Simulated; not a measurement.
# Collinear magnetic orders of Gd2Mo2C3, part 2 of 2

A self-consistent run ends on one state, which hangs on the start. Several orders of Gd2Mo2C3 are therefore started and their energies compared.

Plane-wave spin-polarised DFT; first run at LDA with U = 6 eV on Gd f; each input names its own settings.

So far. Step 2 (Start 1: ferro ++): The run ends ferromagnetic, with moments up to 6.93 μB.

**4. Start 3: antiferro +−**

Level of this step: LDA with U = 6 eV on Gd f; plane-wave spin-polarised DFT, collinear, default PAW files, self-consistent single point.

The density is converged from the given moments; the state reached depends on that start.

Contents of input.yaml:

```yaml
crystal:
  lattice:
    - [5.935, -1.67875, 0.0]
    - [5.935, 1.67875, 0.0]
    - [-2.259059473, 0.0, 5.2937304104]
  atoms:
    - { symbol: Gd, position: [0.39147, 0.39147, 0.18063], spin: 7.0 }
    - { symbol: Gd, position: [0.60853, 0.60853, 0.81937], spin: -7.0 }
    - { symbol: Mo, position: [0.15766, 0.15766, 0.3259] }
    - { symbol: Mo, position: [0.84234, 0.84234, 0.6741] }
    - { symbol: C, position: [0.2512, 0.2512, 0.732] }
    - { symbol: C, position: [0.7488, 0.7488, 0.268] }
    - { symbol: C, position: [0.0, 0.0, 0.0] }
magnetization:
  spin_polarized: true
kpoints:
  mp_grid: { grid: [14, 14, 8] }
hamiltonian:
  xc: lda
  hubbard:
    sites: [{ species: Gd, l: f, u_eff: 6.0 }]
    projectors: ortho-atomic
scf:
  occupations: { method: fermi_dirac, width: 0.05 }
checkpoint:
  write: ground.run
  compress: false
  write_wavefunctions: false
  write_every: 100000
```

Run with:

```
$ dft run input.yaml --threads 4 --pin off --max-ram 8192MiB --backend cpu --events-out ev --progress --plain --runs-dir out
```

Numbers of over 12 decimals in the logs are rounded to 6 here.

The program printed:

```text
[...]
Crystal: 7 atoms, lattice volume = 105.487 Å³
Basis set: ecut = 420 eV, 2073 PW (Γ)
Bands: 54, of which v1, the nominal top of the filled ones, is band 38 counted from 1 (37 counted from 0)
Symmetry: 2 space group operations
[...]
k-points: 429 of 1568 (time reversal used)
[...]
Starting moments: Σ|m| = 14 μB on 2 of 7 sites
[...]
Per-site moments (μB) at R_I (Å): [(6.934817, 1.015853), (-6.934817, 1.015853), (0.00484585, 0.851898), (-0.00484566, 0.851898), (0.00495588, 0.863557), (-0.00495588, 0.863557), (-4.622817855467708e-8, 0.851898)]
Free energy (F): -28670.348359 eV
[...]
Internal energy: -28670.332179 eV  (E = F + TS)
E sigma→0 (E₀):  -28670.340269 eV
Entropy (-TS):   -0.016180 eV (-2.311 meV/atom)
Fermi energy:    15.347435 eV
[...]
Occupation matrices written to <dir>
[key lines of the parts left out:]
SCF converged after 13 iterations
Magnetization: 0.0000 μB (38.0000 up, 38.0000 down)
```

Wall time 87 s (4 threads of Intel Xeon Platinum 8559C (Emerald Rapids), shared host); peak memory 4.1 GiB.

Site moment by atom:

| atom | site moment (μB) |
| --- | --- |
| Gd1 | 6.93 |
| Gd2 | -6.93 |
| Mo3 | 0.00 |
| Mo4 | 0.00 |
| C5 | 0.00 |
| C6 | 0.00 |
| C7 | 0.00 |

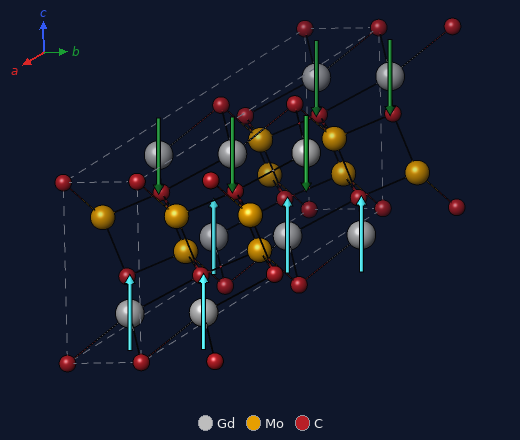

Site moment as arrows, the longest 6.93 μB. Up and down stand for the sign. Arrows give size and sign along the axis of quantisation, drawn up and down the page. The two directions have two colours. 1×2×1 conventional cells are drawn. Some periodic images of atoms are drawn too.

The run ends antiferromagnetic, with moments up to 6.93 μB, 0.159 meV an atom below the first run in free energy.

**5. Run 4 (antiferro q=(0,1/2,0) +−+−)**

This order needs a doubled cell of 14 atoms.

input.yaml, the sections that differ from step 4:

```yaml
crystal:
  lattice:
    - [5.935, -1.67875, 0.0]
    - [11.87, 3.3575, 0.0]
    - [-2.259059473, 0.0, 5.2937304104]
  atoms:
    - { symbol: Gd, position: [0.39147, 0.195735, 0.18063], spin: 7.0 }
    - { symbol: Gd, position: [0.39147, 0.695735, 0.18063], spin: -7.0 }
    - { symbol: Gd, position: [0.60853, 0.304265, 0.81937], spin: 7.0 }
    - { symbol: Gd, position: [0.60853, 0.804265, 0.81937], spin: -7.0 }
    - { symbol: Mo, position: [0.15766, 0.07883, 0.3259] }
    - { symbol: Mo, position: [0.15766, 0.57883, 0.3259] }
    - { symbol: Mo, position: [0.84234, 0.42117, 0.6741] }
    - { symbol: Mo, position: [0.84234, 0.92117, 0.6741] }
    - { symbol: C, position: [0.2512, 0.1256, 0.732] }
    - { symbol: C, position: [0.2512, 0.6256, 0.732] }
    - { symbol: C, position: [0.7488, 0.3744, 0.268] }
    - { symbol: C, position: [0.7488, 0.8744, 0.268] }
    - { symbol: C, position: [0.0, 0.0, 0.0] }
    - { symbol: C, position: [0.0, 0.5, 0.0] }
kpoints:
  mp_grid: { grid: [14, 7, 8] }
# magnetization, hamiltonian, scf, checkpoint: as in step 4
```

The program printed:

```text
Engine: dft, x86_64-unknown-linux-gnu
Pseudopotentials: kind: paw
Pseudopotential: Gd, paw, valence charge 18, recommended cutoff 420 eV (normal), Gd.paw
Pseudopotential: Mo, paw, valence charge 14, recommended cutoff 420 eV (normal), Mo.paw
Pseudopotential: C, paw, valence charge 4, recommended cutoff 420 eV (normal), C.paw
Functional definition: SPW92
  exchange = slater_x
  correlation = pw_c
Error: memory limit exceeded: the `cold-start seed` phase needs 8.98 GiB against the run's memory maximum of 8.00 GiB; largest carriers: wavefunctions 5.23 GiB, hubbard atomic tables 3.20 GiB, unmodelled-tail allowance 0.36 GiB, plane-wave basis 0.10 GiB, ion tables 0.07 GiB; a later phase of this entry needs more than this one; wavefunction blocks cannot be spilled: the DFT+U terms tabulate every k-point at once
with nothing else changed it takes a maximum of at least 8.98 GiB, with nothing to spare, and 9.88 GiB leaves up to a tenth: --max-ram 9.88GiB where that set the maximum, else more of the term that did, and with no share typed, where 9.88 GiB is over 0.88 of the host's memory or its container's limit, a share of 0.88 or more that holds the maximum too (--max-ram-frac F), where one does; The budget is ten elevenths of [...]
```

The job ended after 14 s (4 threads; peak memory 3.6 GiB).

The program refused the input before any cycle.

The program's message: “Error: memory limit exceeded: the `cold-start seed` phase needs 8.98 GiB against the run's memory maximum of 8.00 GiB; largest carriers: wavefunctions 5.23 GiB, hubbard atomic tables 3.20 GiB, unmodel …”

The program's reason: memory limit exceeded: the `cold-start seed` phase needs 8.98 GiB against the run's memory maximum of 8.00 GiB.

**6. The states side by side**

Lowest of the starts tried; no proof of the ground state. Ranking, by row:

| typed order | final state | order kept | energy over the lowest (meV an atom) | energy (meV a magnetic atom) | largest moment (μB) | net moment (μB a cell) | atoms |
| --- | --- | --- | --- | --- | --- | --- | --- |
| antiferro +- | antiferromagnetic | yes | 0 | 0 | 6.935 | 0 | 7 |
| ferro ++ | ferromagnetic | yes | 0.159 | 0.555 | 6.93 | 14.12 | 7 |

**7. Outcome**

| Quantity | Value |
| --- | --- |
| lowest state found | antiferromagnetic (typed antiferro +−) |
| largest site moment in that state | 6.93 μB |
| net moment a cell in that state | 0 μB |
| next state | ferromagnetic, 0.555 meV a magnetic atom higher |

**Reading.** Of the runs that finished, the antiferromagnetic state from the start «antiferro +−» lies lowest, with moments up to 6.93 μB, 0.56 meV a magnetic atom below the next, a ferromagnetic state. The two lowest states lie so close that the mesh, the functional or spin–orbit coupling could swap them. The moments on Gd change by no more than 1 % between the orders, so they keep their size. Not in the ranking, since the run did not finish: «antiferro q=(0,1/2,0) +−−+» and «antiferro q=(0,1/2,0) +−+−». These are free energies at a smearing of 0.05 eV; extrapolated to zero width the step to the next state is 0.758 meV a magnetic atom.

What this leaves open: Only free energies at a smearing of 0.05 eV are compared; with states at the Fermi level the differences shift at zero width. Only 2 distinct end states were reached, which is no proof of the ground state: further patterns and wavevectors are not in the ranking. The cell is a database entry; whether it is the phase that this substance takes at low temperature was not checked, so the results belong to this structure alone. The 4f shell is half filled, so it carries no orbital moment to first order.

[Logs and program files are shortened in this print: banners, set-up blocks, solver, clock and traceback lines can be left out without a mark of their own.]

[Logs are printed without paths, hosts, clocks, repeated set-up lines and the standing remarks that a program may print on its own settings, such as how far it seeks lower states.]

[Hosts, paths, dates, database ids (printed as entryN), source tags and the programs' standing remarks are cut or masked in the printed files.]

[Where a cell is said to come from a database of computed structures, the database is the Materials Project.]
